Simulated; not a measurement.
# Mo: single points about a listed cell

Aim: see how energy, forces, stress and gap of Mo answer to random distortions, further strains and shifts, swapped elements, other functionals. Nothing is relaxed unless a step says so.

The COD entry's cell or inner coordinates are ideal or old and differ from later refinements, so a difference from it is no clean test against experiment.

Program: an electronic-structure code. Level of theory: DFT PBE, scalar-relativistic, plane waves, PAW. These are calculated values, not measurements.

1 further run of the same task is left out (set aside as unsound or not needed).

### Step 1. The starting structure

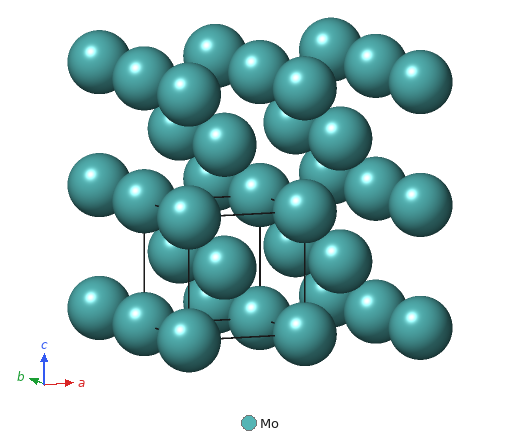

The starting structure, seen slightly off an axis (molybdenum teal). 2×2×2 cells are drawn. Atoms on the faces are drawn again on the opposite ones. The cell drawn here is the conventional one.

Structure file:

```
Mo
1.0
    -1.57100    1.57100    1.57100
     1.57100   -1.57100    1.57100
     1.57100    1.57100   -1.57100
Mo
1
Direct
  0.00000 0.00000 0.00000
```

The structure comes from the Crystallography Open Database.

### Step 2. A random distortion, cell strained

The change: strain xx, yy, zz, yz, xz, xy = +2.7, +1.1, +2.5, -0.3, -2.0, +0.9 %.

The input, input.yaml:

```yaml
crystal:
  lattice:
    - [-1.63060374, 1.57158127, 1.63739046]
    - [1.56776374, -1.57953053, 1.58249972]
    - [1.65759352, 1.60652031, -1.64533972]
  atoms:
    - { symbol: Mo, position: [0.0, 0.0, 0.0] }
basis:
  ecutwfc: 420
kpoints:
  mp_grid: { grid: [16, 16, 16] }
hamiltonian:
  xc: pbe
scf:
  occupations: { method: gaussian, width: 0.1 }
output:
  forces: true
  stress: true
  eigenvalues: true
```

On the command line:

```bash
$ dft run input.yaml --threads 1 --pin off --max-ram 1331MiB --backend cpu --events-out ev --progress --plain --runs-dir out
```

The program printed, shortened:

```text
Warning: RAYON_NUM_THREADS=1 ignored (pool sized by the plan → 1); use --threads N
[...]
Pseudopotentials: kind: paw
Pseudopotential: Mo, paw, valence charge 14, recommended cutoff 420 eV (normal), Mo.paw
Functional definition: PBE
[...]
Crystal: 1 atoms, lattice volume = 16.495 Å³
Basis set: ecut = 420 eV, 321 PW (Γ), exchange–correlation on 40×40×40 points (8 copies of the dense FFT grid, shifted against one another)
Bands: 11, of which v1, the nominal top of the filled ones, is band 7 counted from 1 (6 counted from 0)
Symmetry: 2 space group operations
Space group: P-1 (ITA 2), of the structure as read, at distance tolerance 2.5e-5 Å
k-points: 2052 of 4096
[...]
SCF iter   1: F=—  HF=-4955.993281 eV  |F-HF|=—  |Δ(HF+E_count)|=         —  Δρ=1.94e-3  dr2=4.21e-4  ethr=1.77e-3  ⟨swp⟩=5.0  Hψ=131212  notcnv=0
[...]
SCF iter   6: F=-4955.993301 eV  HF=-4955.993301 eV  |F-HF|=9.00e-11  |Δ(HF+E_count)|=   3.28e-9  Δρ=1.71e-6  dr2=1.43e-10  ethr=2.39e-11  ⟨swp⟩=1.6  Hψ=69661  notcnv=0
[...]
SCF converged after 6 iterations
Free energy (F): -4955.993301 eV
[...]
E sigma→0 (E₀):  -4955.991775 eV
Entropy (-TS):   -0.003051 eV (-3.051 meV/atom)
Fermi energy:    19.806565 eV
[...]
--- Forces (eV/Å), atoms counted from 1 ---
  atom   1  Mo     0.00000000     0.00000000     0.00000000
[...]
--- Stress (GPa, compression-positive) ---
      -11.729084      -1.288740       3.313298
       -1.288740      -7.586588       0.129081
        3.313298       0.129081     -11.265416
  P = ⅓ Tr σ = -10.1937 GPa (-101.937 kbar)
--- Band table (eV; the first three rows and the last of 2052) ---
  k-point 0: bands = ["-41.4649", "-14.8948", "-14.8276", "-14.7810", "12.7755", "18.2768", "18.4160", "18.9208", "21.3302", "21.4875", "34.0266"]
[...]
```

Wall time 46 s (1 thread of an x86-64 CPU, shared host); peak memory 0.67 GiB.

### Step 3. A run with other settings

input.yaml, as its differences from that of step 2:

```diff
@@ -15,5 +15,6 @@
   occupations: { method: gaussian, width: 0.1 }
+  max_iter: 2
 output:
   forces: true
+  eigenvalues: true
   stress: true
-  eigenvalues: true
```

On the command line:

```bash
$ dft run input.yaml --threads 1 --pin off --max-ram 1331MiB --backend cpu --events-out ev --progress --plain --runs-dir out
```

The program printed:

```text
Warning: RAYON_NUM_THREADS=1 ignored (pool sized by the plan → 1); use --threads N
Engine: dft, x86_64-unknown-linux-gnu
[... 3 set-up lines as earlier in the session ...]
  parameter kappa = 0.804
  parameter beta = 0.06672455060314922
  exchange = pbe_x(kappa = kappa, mu = beta*pi^2/3)
  correlation = pbe_c(beta = beta)
Crystal: 1 atoms, lattice volume = 16.495 Å³
Basis set: ecut = 420 eV, 321 PW (Γ), exchange–correlation on 40×40×40 points (8 copies of the dense FFT grid, shifted against one another)
Bands: 11, of which v1, the nominal top of the filled ones, is band 7 counted from 1 (6 counted from 0)
[... 2 set-up lines as earlier in the session ...]
k-points: 2052 of 4096
Non-local potential: Mo, projectors of the file, l = 0: 3, l = 1: 2, l = 2: 2, l = 3: 1
PAW form: soft (Blöchl's): semilocal exchange-correlation on the pseudo side does not see the compensation charge
PAW one-centre angular grid: Mo, 590 points (default); XC on 64 Gauss nodes
Initial density: superposition of atomic densities (neutral atoms: chi_scale 0, normalization atom), corrected by the library's trained network
Initial wavefunctions: pseudopotential atomic-orbital guess
Functional: x = pbe(κ = 0.804, μ = 0.2195149727645171), c = pbe(β = 0.06672455060314922)
SCF iter   1: F=—  HF=-4955.993255 eV  |F-HF|=—  |Δ(HF+E_count)|=         —  Δρ=2.00e-3  dr2=4.13e-4  ethr=1.77e-3  ⟨swp⟩=3.8  Hψ=253514  notcnv=0
preconditioner: auto → none  [metal: Δε(μ)=0.007 eV  Ē_g=7.880 eV  σ=0.100 eV  W_gap=0.04  n_scr=0 (ndim 8)  ℏωp=22.4 eV  f_vac=0.000  D(μ)=0.61/eV (n_scr^D=0)]
SCF iter   2: F=—  HF=-4955.993272 eV  |F-HF|=—  |Δ(HF+E_count)|=   1.74e-5  Δρ=8.84e-4  dr2=4.93e-5  ethr=2.95e-6  ⟨swp⟩=2.0  Hψ=119952  notcnv=0
Error: did not converge after 2 iterations: dr2 = 4.93e-5 (threshold 1.00e-7), under the density mixer `msr1`, which `scf.mixing.algorithm: auto` chose by the deck's other keys (type `scf.mixing.algorithm: msr1` to keep it); raise `scf.max_iter`, which need not help a stalled SCF, or adjust the mixing (`scf.mixing`) or, under a smearing, its width (`scf.occupations.width`, in either direction: another width is another result); this SCF holds its density and magnetisation to the symmetry operations that it keeps, and cannot end on a state that breaks one of them: if the state sought breaks one, re-run with `crystal.symmetry.detect: false`, without `crystal.symmetry.time_reversal: true`, on a non-collinear deck whose state breaks time reversal, with `crystal.symmetry.time_reversal: false` beside it (there exact exchange or a DFT+U term alone can polarise the run; a magnetic state wants starting moments), where the deck allows it (that run may end on another state, and need not converge either); this run sums exchange and correlation on more points than the dense box has (`basis.xc_grid`), where a deck that converges on the dense box may not converge: try another level (where the key is left out runs that use forces, runs that use the stress, dielectric runs by a finite field, finite-displacement phonons, runs of phonons.displacement_patterns under a GGA or a meta-GGA, phonons by method: dfpt, dielectric runs by the response, runs on support functions, runs on PAW files under a meta-GGA or a hybrid on one, runs at kind: all_electron or under a hybrid on a GGA, runs under a text's formulas of a gradient, and runs on PAW files that evaluate rPW86 or Becke's exchange or LYP's correlation can take a finer level, which can go by the root key accuracy; a number is taken as typed), or, where it is served, `1`, the dense box, on which forces and the stress change with where the atoms sit on the grid; a lower level also moves a field's Born charges, by the response (dielectric, § Limitations, in the input reference) or by a finite field; under a meta-GGA, try another mixer (`scf.mixing.algorithm: anderson` or `broyden`); mind that the stability of the state on which such a run converges can go unchecked at the default of `scf.lower_state_search`; see `basis.xc_grid`, Limitations — the other mixer that `auto` picks from is left to try (`scf.mixing.algorithm: broyden`); it can need more iterations, either can converge an SCF that the other leaves open, and the two can end on different states; the input reference at `scf.mixing.algorithm` says more, and from which start to try it
```

Run time: 36 s. Hardware: 1 thread of an x86-64 CPU, shared host; peak memory 0.61 GiB.

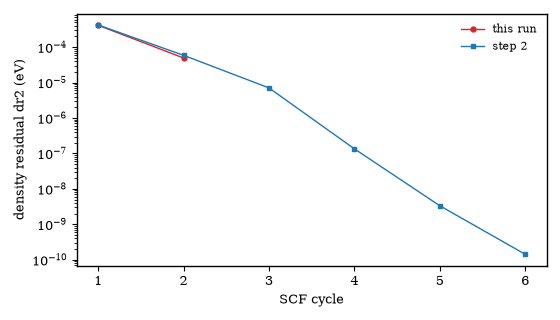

Convergence of the two runs.

### Step 4. Why it ended so

No self-consistency after 2 cycles. The density residual dr2 fell from 4.1e-4 to 4.9e-5 eV (threshold 1.0e-7) and was still falling. Its last energy is not a result.

Look at the input: scf.max_iter is 2. The limit on iterations ended the loop before it was done.

What to do: delete scf.max_iter (the default then holds).

### Step 5. One element swapped, cell strained: Mo → Cr, first probe

What differs from the listed cell: Cr takes all sites of Mo, and lengths are scaled by 0.942 as a first guess of the size; strain xx, yy, zz, yz, xz, xy = -3.9, -3.9, -3.9, +0.0, +0.0, +0.0 %.

The input, input.yaml:

```yaml
crystal:
  lattice:
    - [-1.4217958052, 1.4217958052, 1.4217958052]
    - [1.4217958052, -1.4217958052, 1.4217958052]
    - [1.4217958052, 1.4217958052, -1.4217958052]
  atoms:
    - { symbol: Cr, position: [0.0, 0.0, 0.0], spin: 3.0 }
basis:
  ecutwfc: 420
kpoints:
  mp_grid: { grid: [8, 8, 8] }
hamiltonian:
  xc: pbe
scf:
  occupations: { method: gaussian, width: 0.1 }
  lower_state_search: "off"
output:
  forces: true
  stress: true
  eigenvalues: true
  populations: true
magnetization:
  spin_polarized: true
```

On the command line:

```bash
$ dft run input.yaml --threads 1 --pin off --max-ram 1331MiB --backend cpu --events-out ev --progress --plain --runs-dir out
```

The program printed, shortened:

```text
Warning: RAYON_NUM_THREADS=1 ignored (pool sized by the plan → 1); use --threads N
[...]
[... 1 set-up line as earlier in the session ...]
Pseudopotential: Cr, paw, valence charge 14, recommended cutoff 420 eV (normal), Cr.paw
[... 1 set-up line as earlier in the session ...]
[...]
Crystal: 1 atoms, lattice volume = 11.497 Å³
Basis set: ecut = 420 eV, 225 PW (Γ), exchange–correlation on 36×36×36 points (8 copies of the dense FFT grid, shifted against one another)
Bands: 13, of which v1, the nominal top of the filled ones, is band 7 counted from 1 (6 counted from 0)
Symmetry: 48 space group operations
Space group: Im-3m (ITA 229), of the structure as read, at distance tolerance 2.3e-5 Å
Magnetic group: BNS 229.140 (UNI 1642), of the structure as read, at distance tolerance 2.3e-5 Å
k-points: 29 of 512
[...]
Starting moments: Σ|m| = 3 μB on 1 of 1 site
[...]
SCF iter   1: F=—  HF=-3378.018866 eV  |F-HF|=—  |Δ(HF+E_count)|=         —  Δρ=2.89e-1 (↑2.89e-1 ↓1.09e-1)  dr2=5.36e0  dr2_m=3.53e0  M=0.703 μB ∫|m|=0.703 μB  β_m=0.30  ethr=3.10e-3  ⟨swp⟩=4.0  Hψ=3589  notcnv=0
[...]
WARN: the starting moments were not kept: the SCF closed with an absolute magnetisation of 3.4e-7 μB, where they sum to 3 μB in size (1 site). That is at most 0.1 of that sum. Measured as dr2_m measures the in/out step, that magnetisation stands 6.8e-14 eV from none, at or under the [...]
SCF converged after 13 iterations
Magnetization: -0.0000 μB (7.0000 up, 7.0000 down)
Absolute magnetization: 0.0000 μB (∫|ρ↑−ρ↓|, with the PAW one-centre terms)
Spin contamination: 0.0000 ħ² per cell (⟨S²⟩ above its minimum at these occupations)
Per-site moments (μB) at R_I (Å): [(-1.3995800653891186e-7, 1.0158318111953146)]
Free energy (F): -3377.734837 eV
[...]
E sigma→0 (E₀):  -3377.734694 eV
Entropy (-TS):   -0.000288 eV (-0.288 meV/atom)
Fermi energy:    19.370564 eV
[...]
--- Forces (eV/Å), atoms counted from 1 ---
  atom   1  Cr     0.00000000    -0.00000000    -0.00000000
[...]
--- Stress (GPa, compression-positive) ---
        1.870680       0.000000       0.000000
       -0.000000       1.870680      -0.000000
       -0.000000      -0.000000       1.870680
  P = ⅓ Tr σ = 1.8707 GPa (18.707 kbar)
--- Band table (eV; the first three rows and the last of 58) ---
  k-point 0 ↑: bands = ["-52.3826", "-23.1504", "-23.1504", "-23.1504", "11.6338", "18.6089", "18.6089", "18.6089", "20.6869", "20.6869", "41.8720", "41.8720", "41.8720"]
[...]
--- Löwdin populations: 1 site ---
  site symbol       q [e]    m [muB]
     0     Cr     13.8984    -0.0000
  spilling = 0.007256 (of n_electrons = 14.000000)
```

It took 3 s on 1 thread of an x86-64 CPU, shared host; peak memory 0.27 GiB.

Site by site:

```
atom  Löwdin electrons
 Cr1             13.90
```

### Step 6. One element swapped, cell strained: Mo → Cr

The input, input.yaml:

```yaml
crystal:
  lattice:
    - [-1.4217958052, 1.4217958052, 1.4217958052]
    - [1.4217958052, -1.4217958052, 1.4217958052]
    - [1.4217958052, 1.4217958052, -1.4217958052]
  atoms:
    - { symbol: Cr, position: [0.0, 0.0, 0.0] }
basis:
  ecutwfc: 420
kpoints:
  mp_grid: { grid: [20, 20, 20] }
hamiltonian:
  xc: pbe
scf:
  occupations: { method: gaussian, width: 0.1 }
output:
  forces: true
  stress: true
  eigenvalues: true
```

On the command line:

```bash
$ dft run input.yaml --threads 1 --pin off --max-ram 1331MiB --backend cpu --events-out ev --progress --plain --runs-dir out
```

The program printed, shortened:

```text
Warning: RAYON_NUM_THREADS=1 ignored (pool sized by the plan → 1); use --threads N
[...]
[... 3 set-up lines as earlier in the session ...]
[...]
Crystal: 1 atoms, lattice volume = 11.497 Å³
Basis set: ecut = 420 eV, 225 PW (Γ), exchange–correlation on 36×36×36 points (8 copies of the dense FFT grid, shifted against one another)
Bands: 11, of which v1, the nominal top of the filled ones, is band 7 counted from 1 (6 counted from 0)
[... 2 set-up lines as earlier in the session ...]
k-points: 256 of 8000
[...]
SCF iter   1: F=—  HF=-3377.738307 eV  |F-HF|=—  |Δ(HF+E_count)|=         —  Δρ=2.49e-3  dr2=8.37e-5  ethr=1.77e-3  ⟨swp⟩=3.9  Hψ=13779  notcnv=0
[...]
SCF iter   6: F=-3377.738834 eV  HF=-3377.738834 eV  |F-HF|=1.13e-10  |Δ(HF+E_count)|=  1.50e-10  Δρ=1.90e-6  dr2=2.52e-10  ethr=4.04e-11  ⟨swp⟩=1.9  Hψ=7750  notcnv=0
[...]
SCF converged after 6 iterations
Free energy (F): -3377.738834 eV
[...]
E sigma→0 (E₀):  -3377.737114 eV
Entropy (-TS):   -0.003441 eV (-3.441 meV/atom)
Fermi energy:    19.574098 eV
[...]
--- Forces (eV/Å), atoms counted from 1 ---
  atom   1  Cr     0.00000000    -0.00000000     0.00000000
[...]
--- Stress (GPa, compression-positive) ---
        1.161064       0.000000       0.000000
        0.000000       1.161064       0.000000
        0.000000       0.000000       1.161064
  P = ⅓ Tr σ = 1.1611 GPa (11.611 kbar)
--- Band table (eV; the first three rows and the last of 256) ---
  k-point 0: bands = ["-52.3457", "-23.1149", "-23.1149", "-23.1149", "11.6349", "18.6348", "18.6348", "18.6348", "20.7148", "20.7148", "41.8703"]
[...]
```

It took 4.8 s on 1 thread of an x86-64 CPU, shared host; peak memory 0.33 GiB.

[end of part 1 of 2]
